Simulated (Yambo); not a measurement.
# Optical absorption of AgCl with and without excitons

AgCl, cubic, space group Fm3̄m (No. 225); a = 5.597 Å. Yambo solved the Bethe–Salpeter equation on PBE bands, whose empty ones were raised by 1.45 eV, with 5 filled and 2 empty bands. The dashed curve leaves the interaction of electron and hole out. All lines were widened by a Gaussian of 0.41 eV.

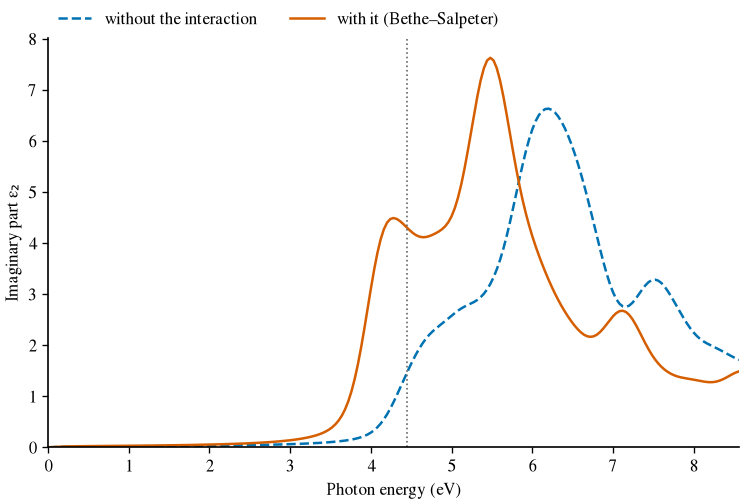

The dotted line marks the smallest vertical gap on the mesh, 4.44 eV. The run's lowest bright exciton lies at 4.14 eV, 0.30 eV below that gap: an electron and a hole bound to each other. The wide lines of the plot merge it with its neighbours. The interaction adds strength to the first part of the spectrum. The tallest peak lies at 5.5 eV with the interaction and at 6.2 eV without.

On a mesh of 12 × 12 × 12 k-points a binding energy isn't settled, but the trend is clear. All energies rest on the gap that was put in, which can be off by over 1 eV. Only the bands nearest the gap take part, so both curves lack strength, most of all at high energy. Spin–orbit coupling isn't included.

Values given without a source come from calculations.

Measured cost: 6 min on 4 MPI ranks of Arm Neoverse V2, shared host (Yambo, BSE, from stored screening, PBE, AgCl, 2 atoms, k-mesh 12×12×12, cutoff 74 Ry, 2 empty bands). The earlier runs whose files it reads are not counted.
